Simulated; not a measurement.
**Al₂H (quartet): correlated methods under varied settings at scale of all distances = 1.313**

What do other methods and options give for Al₂H (quartet) at this geometry, and how long do they take?

Computed with an electronic-structure code, Gaussian basis. Level: the settings change from run to run.

8 further runs of the same task are left out: 7 that didn't finish, 1 set aside as unsound or not needed.

### Step 1. The geometry

The geometry derives from a PBE0/def2-TZVP stationary point (not a proven minimum). All distances are scaled together.

3 atoms, charge 0, spin multiplicity 4.

Atoms are counted from 1 here; the program's logs count them from 0.

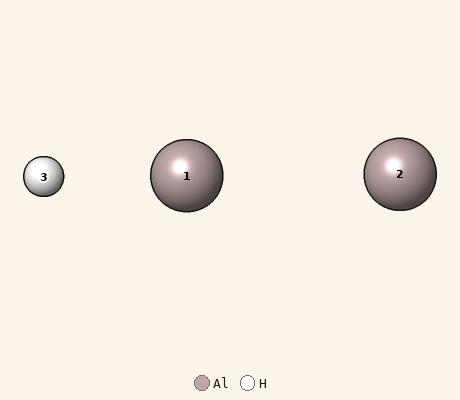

The structure; aluminium light grey, hydrogen white; atoms are numbered from 1 in the order of the file.

Coordinates:

```xyz
3
Al2H
Al    0.0000    0.0000    0.3401
Al    0.0000    0.0000   -2.7591
H     0.0000    0.0000    2.4189
```

### Step 2. CCSD on ROHF/6-31G

The input, in.yaml:

```yaml
crystal:
  periodic: [false, false, false]
  atoms:
    - {symbol: Al, position_ang: [0.000000, 0.000000, 0.340141]}
    - {symbol: Al, position_ang: [0.000000, 0.000000, -2.759085]}
    - {symbol: H, position_ang: [0.000000, 0.000000, 2.418944]}
basis:
  gaussian: {orbitals: 6-31G}
magnetization: {spin_polarized: false, initial_magnetization: 3}
correlation: {method: ccsd, electrons: valence}
scf: {lower_state_search: full}
```

Launch:

```
$ dft run in.yaml --threads 1 --pin off --events-out ev --progress --plain --max-ram 2393MiB
```

Output:

```text
Functional definition: HF
  name "HF"
  cite "Fock, Z. Phys. 61, 126 (1930) doi:10.1007/BF01340294"
  parent pbe
  exchange = exact_x
  correlation = 0
308 factors; integrals over basis functions are off by at most 1.3e-4 eV
mean field evaluation 1: about -13175.6602 eV, gradient 3.5e0 eV
mean field evaluation 2: about -13175.6621 eV, gradient 3.5e0 eV
mean field evaluation 4: about -13175.9281 eV, gradient 8.2e-1 eV
mean field evaluation 8: about -13175.9743 eV, gradient 3.9e-1 eV
mean field evaluation 16: about -13176.0063 eV, gradient 7.2e-3 eV
mean field evaluation 32: about -13176.1793 eV, gradient 1.5e-6 eV
mean field evaluation 64: about -13175.6250 eV, gradient 1.3e-1 eV
mean field evaluation 96: about -13175.7002 eV, gradient 2.8e-1 eV
mean field evaluation 128: about -13176.0837 eV, gradient 8.4e-1 eV
mean field evaluation 160: about -13175.6698 eV, gradient 1.5e0 eV
mean field evaluation 192: about -13175.7037 eV, gradient 3.1e-2 eV
mean field evaluation 224: about -13176.1700 eV, gradient 3.3e-1 eV
mean field evaluation 256: about -13175.6963 eV, gradient 2.8e-1 eV
mean field evaluation 288: about -13175.6256 eV, gradient 4.4e-4 eV
mean field evaluation 320: about -13176.1785 eV, gradient 9.2e-2 eV
mean field evaluation 352: about -13175.6115 eV, gradient 7.5e-1 eV
mean field evaluation 384: about -13172.1915 eV, gradient 5.0e0 eV
mean field evaluation 416: about -13173.0583 eV, gradient 3.2e0 eV
mean field evaluation 448: about -13175.6222 eV, gradient 2.3e-1 eV
mean field evaluation 480: about -13175.6571 eV, gradient 7.8e-1 eV
mean field evaluation 512: about -13174.7319 eV, gradient 4.5e0 eV
mean field evaluation 544: about -13174.2394 eV, gradient 3.8e-1 eV
mean field evaluation 576: about -13174.5250 eV, gradient 5.2e0 eV
mean field evaluation 608: about -13174.2381 eV, gradient 2.6e-1 eV
mean field evaluation 640: about -13174.3172 eV, gradient 2.4e-4 eV
mean field evaluation 672: about -13173.1972 eV, gradient 1.6e-1 eV
mean field -13176.17929932 eV, -484.2156581148 hartree, gradient 3.1e-6 eV, S^2 3.750000; 23 other end points of the search recorded, 0 dependent functions left out
mean field evaluation 704: about -13176.2847 eV, gradient 2.5e-2 eV
mean field evaluation 736: about -13176.4427 eV, gradient 8.2e-1 eV
mean field evaluation 768: about -13175.8933 eV, gradient 4.1e-1 eV
mean field evaluation 800: about -13175.9204 eV, gradient 2.3e-1 eV
determinant -13176.17929932 eV, -484.2156581148 hartree, with singles and doubles -13178.67698851 eV, -484.3074464998 hartree
determinant -13176.00628500 eV, -484.2092999559 hartree, with singles and doubles -13178.69291025 eV, -484.3080316127 hartree
determinant -13175.70368410 eV, -484.1981795780 hartree, with singles and doubles -13177.80116148 eV, -484.2752604498 hartree
determinant -13175.62557725 eV, -484.1953092043 hartree, with singles and doubles -13177.71706634 eV, -484.2721700106 hartree
determinant -13174.31716815 eV, -484.1472260568 hartree, with singles and doubles -13177.38534289 eV, -484.2599793986 hartree
determinant -13173.19975235 eV, -484.1061617834 hartree, with singles and doubles -13176.72253059 eV, -484.2356214959 hartree
determinant -13176.17929932 eV, -484.2156581148 hartree, with singles and doubles -13178.68919844 eV, -484.3078952062 hartree
determinant -13176.00628500 eV, -484.2092999559 hartree, with singles and doubles -13178.68980054 eV, -484.3079173332 hartree
mean field evaluation 832: about -13175.9950 eV, gradient 1.1e-1 eV
10 core orbitals not correlated: weight in the atoms' cores, before any rotation towards them, 1.000 or more for the frozen orbitals, at most 0.000 for the correlated occupied ones
reference -13176.00628500 eV, -484.2092999559 hartree; 5, 2 occupied and 13, 16 virtual orbitals, 308 factors
second order -1.66667733 eV of doubles, -0.04890818 eV of singles
cycle   1  -2.68351729 eV  change   -1.7e-6 eV  update   2.5e-6
WARN: the results are in doubt because among natural orbitals full CI differs from the method by -0.124 eV
Total energy: -13178.68980229 eV, -484.3079173974 hartree
In doubt: among natural orbitals full CI differs from the method by -0.124 eV
```

Run time: 1.9 s. Hardware: 1 thread of Intel Xeon 6975P-C, shared host.

From the report: correlation -2.6835 eV; T1 0.060; largest double amplitude 0.20. Mind the lines of doubt at the end of the log.

### Step 3. CASSCF(11,8)/6-31G

Edit in.yaml of step 2 so:

```diff
@@ -9,3 +9,4 @@
 magnetization: {spin_polarized: false, initial_magnetization: 3}
-correlation: {method: ccsd, electrons: valence}
-scf: {lower_state_search: full}
+correlation: {active_space: {window: {electrons: 11, orbitals: 8}}}
+accuracy: high
+output: {forces: true}
```

Launched as before.

Output:

```text
Functional definition: HF
  name "HF"
  cite "Fock, Z. Phys. 61, 126 (1930) doi:10.1007/BF01340294"
  parent pbe
  exchange = exact_x
  correlation = 0
566 factors; integrals over basis functions are off by at most 3.2e-9 eV
mean field evaluation 1: about -13175.6601 eV, gradient 3.5e0 eV
mean field evaluation 2: about -13175.6622 eV, gradient 3.5e0 eV
mean field evaluation 4: about -13175.9282 eV, gradient 8.2e-1 eV
mean field evaluation 8: about -13175.9744 eV, gradient 3.9e-1 eV
mean field evaluation 16: about -13176.0064 eV, gradient 6.8e-3 eV
mean field evaluation 32: about -13176.1794 eV, gradient 2.3e-8 eV
mean field evaluation 64: about -13175.7034 eV, gradient 1.0e-1 eV
mean field evaluation 96: about -13175.6997 eV, gradient 4.9e-1 eV
mean field evaluation 128: about -13175.6489 eV, gradient 2.4e-3 eV
mean field evaluation 160: about -13175.9215 eV, gradient 8.1e-1 eV
mean field evaluation 192: about -13175.6979 eV, gradient 5.2e-2 eV
mean field -13176.17937473 eV, -484.2156608862 hartree, gradient 5.0e-8 eV, S^2 3.750000; 16 other end points of the search recorded, 0 dependent functions left out
reference -13176.17937473 eV, -484.2156608862 hartree; 15, 12 occupied and 13, 16 virtual orbitals, 566 factors
state -13176.99933130 eV, -484.2457937343 hartree
the calculation of the forces begins
Total energy: -13176.99933130 eV, -484.2457937343 hartree
Atom 0 at     0.000000     0.000000     0.340141 Å, force    -0.000000     0.000000     1.123775 eV/Å
Atom 1 at     0.000000     0.000000    -2.759085 Å, force    -0.000000    -0.000000     0.564683 eV/Å
Atom 2 at     0.000000     0.000000     2.418944 Å, force    -0.000000    -0.000000    -1.688458 eV/Å
Dipole moment:     0.000000     0.000000    -0.307360 e Å
```

It took 4.1 s on 1 thread of Intel Xeon 6975P-C, shared host.

From the report: 560 determinants; active occupations 2.00, 2.00, 2.00, 1.92, 1.00, 1.00, 1.00, 0.07.

### Step 4. CASSCF(5,9)/6-31G

Edit in.yaml of step 3 so:

```diff
@@ -7,6 +7,6 @@
 basis:
-  gaussian: {orbitals: 6-31G}
+  gaussian: {orbitals: 6-31G, fitting: {mean_field: def2-universal-jkfit}}
 magnetization: {spin_polarized: false, initial_magnetization: 3}
-correlation: {active_space: {window: {electrons: 11, orbitals: 8}}}
-accuracy: high
+hamiltonian: {pseudopotentials: {relativity: scalar}}
+correlation: {active_space: {window: {electrons: 5, orbitals: 9}}}
 output: {forces: true}
```

Same command.

Output:

```text
Functional definition: HF
  name "HF"
  cite "Fock, Z. Phys. 61, 126 (1930) doi:10.1007/BF01340294"
  parent pbe
  exchange = exact_x
  correlation = 0
274 factors; integrals over basis functions are off by at most 1.2e-1 eV
mean field evaluation 1: about -13197.2408 eV, gradient 3.5e0 eV
mean field evaluation 2: about -13197.4854 eV, gradient 9.9e-1 eV
mean field evaluation 4: about -13197.5189 eV, gradient 4.4e-1 eV
mean field evaluation 8: about -13197.5798 eV, gradient 6.3e-2 eV
mean field evaluation 16: about -13197.5801 eV, gradient 3.1e-4 eV
mean field evaluation 32: about -13195.3090 eV, gradient 7.1e0 eV
mean field evaluation 64: about -13197.7514 eV, gradient 2.6e-1 eV
mean field evaluation 96: about -13197.4856 eV, gradient 9.9e-1 eV
mean field -13197.75405591 eV, -485.0085157955 hartree, gradient 2.6e-6 eV, S^2 3.750000; 16 other end points of the search recorded, 0 dependent functions left out
reference -13197.75405591 eV, -485.0085157955 hartree; 15, 12 occupied and 13, 16 virtual orbitals, 274 factors
state -13199.21638711 eV, -485.0622554762 hartree
the calculation of the forces begins
Total energy: -13199.21638711 eV, -485.0622554762 hartree
Relativity: scalar
Atom 0 at     0.000000     0.000000     0.340141 Å, force    -0.000000    -0.000000     0.644863 eV/Å
Atom 1 at     0.000000     0.000000    -2.759085 Å, force     0.000000    -0.000000     0.904561 eV/Å
Atom 2 at     0.000000     0.000000     2.418944 Å, force     0.000000     0.000000    -1.549424 eV/Å
Dipole moment:     0.000000     0.000000    -0.270204 e Å
```

Wall time 4.4 s (1 thread of Intel Xeon 6975P-C, shared host).

From the report: 1,134 determinants; active occupations 1.90, 0.98, 0.93, 0.93, 0.08, 0.08, 0.08, 0.01, 0.00.

### Step 5. BCCD on UHF/6-31G

The input, in.yaml:

```yaml
crystal:
  periodic: [false, false, false]
  atoms:
    - {symbol: Al, position_ang: [0.000000, 0.000000, 0.340141]}
    - {symbol: Al, position_ang: [0.000000, 0.000000, -2.759085]}
    - {symbol: H, position_ang: [0.000000, 0.000000, 2.418944]}
basis:
  gaussian: {orbitals: 6-31G, point_charges: [{charge: 1.00, position_ang: [2.581, 0.770, 0.897]}]}
magnetization: {spin_polarized: true, initial_magnetization: 3}
correlation: {method: bccd, electrons: all}
```

Same command.

Output:

```text
Functional definition: HF
  name "HF"
  cite "Fock, Z. Phys. 61, 126 (1930) doi:10.1007/BF01340294"
  parent pbe
  exchange = exact_x
  correlation = 0
308 factors; integrals over basis functions are off by at most 1.3e-4 eV
mean field evaluation 1: about -13176.3051 eV, gradient 8.0e0 eV
mean field evaluation 2: about -13176.3097 eV, gradient 8.0e0 eV
mean field evaluation 4: about -13177.8048 eV, gradient 1.7e0 eV
mean field evaluation 8: about -13177.9419 eV, gradient 8.7e-2 eV
mean field evaluation 16: about -13177.9435 eV, gradient 2.5e-6 eV
mean field evaluation 32: about -13177.9434 eV, gradient 1.5e-2 eV
mean field evaluation 64: about -13177.3980 eV, gradient 2.8e0 eV
mean field evaluation 96: about -13177.6511 eV, gradient 2.1e-1 eV
mean field evaluation 128: about -13177.9507 eV, gradient 8.6e-2 eV
mean field evaluation 160: about -13177.3547 eV, gradient 2.4e-2 eV
mean field evaluation 192: about -13176.2902 eV, gradient 7.8e-2 eV
mean field evaluation 224: about -13175.6901 eV, gradient 1.1e0 eV
mean field evaluation 256: about -13177.6631 eV, gradient 7.3e-2 eV
mean field evaluation 288: about -13177.6671 eV, gradient 2.3e-3 eV
mean field evaluation 320: about -13176.0138 eV, gradient 2.8e-2 eV
mean field evaluation 352: about -13176.2940 eV, gradient 1.2e-2 eV
mean field evaluation 384: about -13175.2377 eV, gradient 3.9e0 eV
mean field evaluation 416: about -13174.8803 eV, gradient 5.0e0 eV
mean field evaluation 448: about -13174.7045 eV, gradient 2.3e-3 eV
mean field -13177.94348313 eV, -484.2804906740 hartree, gradient 2.7e-6 eV, S^2 3.862206; 18 other end points of the search recorded, 0 dependent functions left out
determinant -13177.94348313 eV, -484.2804906740 hartree, with singles and doubles -13180.19473575 eV, -484.3632226819 hartree
determinant -13177.66707459 eV, -484.2703328477 hartree, with singles and doubles -13179.60514881 eV, -484.3415557615 hartree
determinant -13177.35465865 eV, -484.2588517737 hartree, with singles and doubles -13179.26419560 eV, -484.3290259624 hartree
determinant -13176.31403077 eV, -484.2206094045 hartree, with singles and doubles -13178.69113475 eV, -484.3079663642 hartree
determinant -13176.29400859 eV, -484.2198736029 hartree, with singles and doubles -13178.25540412 eV, -484.2919535590 hartree
determinant -13176.01383363 eV, -484.2095773629 hartree, with singles and doubles -13177.84168227 eV, -484.2767495616 hartree
determinant -13174.70446726 eV, -484.1614590366 hartree, with singles and doubles -13177.58356534 eV, -484.2672639394 hartree
determinant -13174.69626917 eV, -484.1611577621 hartree, with singles and doubles -13177.47565879 eV, -484.2632984469 hartree
reference -13177.94348313 eV, -484.2804906740 hartree; 15, 12 occupied and 13, 16 virtual orbitals, 308 factors
second order -1.36860151 eV of doubles, -0.00000000 eV of singles
cycle   1  -2.26415891 eV  change   -1.3e-2 eV  update   2.1e-2
cycle   2  -2.25176305 eV  change    1.2e-2 eV  update   1.0e-2
cycle   3  -2.24248116 eV  change    9.3e-3 eV  update   7.1e-3
cycle   4  -2.24435437 eV  change   -1.9e-3 eV  update   4.2e-3
cycle   5  -2.24787706 eV  change   -3.5e-3 eV  update   1.9e-3
cycle   6  -2.24884816 eV  change   -9.7e-4 eV  update   7.4e-4
cycle   7  -2.24910345 eV  change   -2.6e-4 eV  update   3.4e-4
cycle   8  -2.24908790 eV  change    1.6e-5 eV  update   1.8e-4
cycle   9  -2.24904798 eV  change    4.0e-5 eV  update   1.1e-4
cycle  10  -2.24902482 eV  change    2.3e-5 eV  update   6.4e-5
cycle  11  -2.24900849 eV  change    1.6e-5 eV  update   3.3e-5
Total energy: -13180.19249162 eV, -484.3631402118 hartree
```

Wall time 2.2 s (1 thread of Intel Xeon 6975P-C, shared host).

From the report: ⟨S²⟩ of the determinant 3.862 (pure quartet: 3.75); correlation -2.2490 eV; largest double amplitude 0.09.

### Step 6. BCCD(T) on UHF/6-31G

The input, in.yaml:

```yaml
crystal:
  periodic: [false, false, false]
  atoms:
    - {symbol: Al, position_ang: [0.000000, 0.000000, 0.340141]}
    - {symbol: Al, position_ang: [0.000000, 0.000000, -2.759085]}
    - {symbol: H, position_ang: [0.000000, 0.000000, 2.418944]}
basis:
  gaussian: {orbitals: 6-31G}
magnetization: {spin_polarized: true, initial_magnetization: 3}
correlation: {method: bccd_t, electrons: all}
scf: {lower_state_search: light}
output: {forces: true}
```

Same command.

Output:

```text
Functional definition: HF
  name "HF"
  cite "Fock, Z. Phys. 61, 126 (1930) doi:10.1007/BF01340294"
  parent pbe
  exchange = exact_x
  correlation = 0
308 factors; integrals over basis functions are off by at most 1.3e-4 eV
mean field evaluation 1: about -13175.7491 eV, gradient 4.0e0 eV
mean field evaluation 2: about -13175.7534 eV, gradient 4.1e0 eV
mean field evaluation 4: about -13176.2338 eV, gradient 1.1e0 eV
mean field evaluation 8: about -13176.2847 eV, gradient 2.5e-2 eV
mean field evaluation 16: about -13176.2847 eV, gradient 4.1e-3 eV
mean field evaluation 32: about -13176.4651 eV, gradient 3.5e-6 eV
mean field evaluation 64: about -13175.9199 eV, gradient 1.1e-1 eV
mean field evaluation 96: about -13175.8338 eV, gradient 1.8e-3 eV
mean field evaluation 128: about -13175.8456 eV, gradient 2.8e-1 eV
mean field evaluation 160: about -13175.8058 eV, gradient 2.5e0 eV
mean field evaluation 192: about -13175.7666 eV, gradient 8.9e-1 eV
mean field evaluation 224: about -13175.9202 eV, gradient 3.0e-2 eV
mean field evaluation 256: about -13175.3748 eV, gradient 1.1e0 eV
mean field evaluation 288: about -13175.5418 eV, gradient 4.0e-1 eV
mean field evaluation 320: about -13176.4651 eV, gradient 9.7e-4 eV
mean field evaluation 352: about -13175.8334 eV, gradient 6.5e-2 eV
mean field evaluation 384: about -13175.5499 eV, gradient 4.2e-1 eV
mean field evaluation 416: about -13172.5922 eV, gradient 1.2e-2 eV
mean field evaluation 448: about -13175.9203 eV, gradient 2.6e-3 eV
mean field evaluation 480: about -13175.8338 eV, gradient 3.9e-4 eV
mean field evaluation 512: about -13174.6379 eV, gradient 2.3e-1 eV
mean field evaluation 544: about -13174.0683 eV, gradient 3.5e-3 eV
mean field evaluation 576: about -13173.0031 eV, gradient 3.2e-1 eV
mean field evaluation 608: about -13175.9288 eV, gradient 1.7e-1 eV
mean field evaluation 640: about -13174.1722 eV, gradient 2.5e0 eV
mean field evaluation 672: about -13173.0119 eV, gradient 8.9e-4 eV
mean field evaluation 704: about -13175.9203 eV, gradient 6.2e-4 eV
mean field evaluation 736: about -13174.8404 eV, gradient 1.6e0 eV
mean field evaluation 768: about -13174.6499 eV, gradient 3.6e-2 eV
mean field evaluation 800: about -13173.0119 eV, gradient 3.3e-2 eV
mean field evaluation 832: about -13175.9271 eV, gradient 1.1e-1 eV
mean field evaluation 864: about -13175.9203 eV, gradient 9.0e-3 eV
mean field evaluation 896: about -13175.6437 eV, gradient 3.1e0 eV
mean field evaluation 928: about -13175.4886 eV, gradient 6.1e-1 eV
mean field evaluation 960: about -13175.8338 eV, gradient 2.2e-2 eV
mean field -13176.46510572 eV, -484.2261613064 hartree, gradient 3.5e-6 eV, S^2 3.887604; 24 other end points of the search recorded, 0 dependent functions left out
determinant -13176.46510572 eV, -484.2261613064 hartree, with singles and doubles -13178.85442801 eV, -484.3139672810 hartree
determinant -13176.28473541 eV, -484.2195328197 hartree, with singles and doubles -13178.85685731 eV, -484.3140565560 hartree
determinant -13175.92033279 eV, -484.2061412703 hartree, with singles and doubles -13177.89131358 eV, -484.2785734785 hartree
determinant -13175.83376716 eV, -484.2029600423 hartree, with singles and doubles -13177.96989513 eV, -484.2814612974 hartree
determinant -13174.65095512 eV, -484.1594925015 hartree, with singles and doubles -13177.42734359 eV, -484.2615228959 hartree
determinant -13174.06833050 eV, -484.1380814415 hartree, with singles and doubles -13176.46233728 eV, -484.2260595682 hartree
determinant -13173.01194062 eV, -484.0992598297 hartree, with singles and doubles -13175.60728133 eV, -484.1946368416 hartree
determinant -13176.46510572 eV, -484.2261613064 hartree, with singles and doubles -13178.85920250 eV, -484.3141427403 hartree
determinant -13176.28473541 eV, -484.2195328197 hartree, with singles and doubles -13178.85975317 eV, -484.3141629772 hartree
reference -13176.28473541 eV, -484.2195328197 hartree; 15, 12 occupied and 13, 16 virtual orbitals, 308 factors
second order -1.64492672 eV of doubles, -0.00000000 eV of singles
cycle   1  -2.57743536 eV  change   -2.4e-3 eV  update   2.0e-2
cycle   2  -2.56349491 eV  change    1.4e-2 eV  update   8.8e-3
cycle   3  -2.55345654 eV  change    1.0e-2 eV  update   5.8e-3
cycle   4  -2.55142895 eV  change    2.0e-3 eV  update   3.6e-3
cycle   5  -2.55289983 eV  change   -1.5e-3 eV  update   2.3e-3
cycle   6  -2.55353140 eV  change   -6.3e-4 eV  update   1.2e-3
cycle   7  -2.55351180 eV  change    2.0e-5 eV  update   6.1e-4
cycle   8  -2.55321243 eV  change    3.0e-4 eV  update   3.1e-4
cycle   9  -2.55307177 eV  change    1.4e-4 eV  update   1.5e-4
cycle  10  -2.55298483 eV  change    8.7e-5 eV  update   8.6e-5
cycle  11  -2.55294156 eV  change    4.3e-5 eV  update   4.9e-5
cycle  12  -2.55292993 eV  change    1.2e-5 eV  update   2.7e-5
cycle  13  -2.55292773 eV  change    2.2e-6 eV  update   1.2e-5
cycle  14  -2.55292924 eV  change   -1.5e-6 eV  update   4.9e-6
cycle  15  -2.55292929 eV  change   -5.1e-8 eV  update   2.4e-6
perturbative correction -0.12028179 eV, -0.0044202741 hartree
the calculation of the forces begins
Total energy: -13178.95794649 eV, -484.3177715148 hartree
Atom 0 at     0.000000     0.000000     0.340141 Å, force     0.000000    -0.000000     0.385198 eV/Å
Atom 1 at     0.000000     0.000000    -2.759085 Å, force    -0.000000    -0.000000     1.239540 eV/Å
Atom 2 at     0.000000     0.000000     2.418944 Å, force    -0.000000     0.000000    -1.624738 eV/Å
Dipole moment:    -0.000000    -0.000000    -0.353137 e Å
```

It took 6 s on 1 thread of Intel Xeon 6975P-C, shared host.

From the report: ⟨S²⟩ of the determinant 3.886 (pure quartet: 3.75); correlation -2.6732 eV; largest double amplitude 0.19.

[end of part 1 of 2]
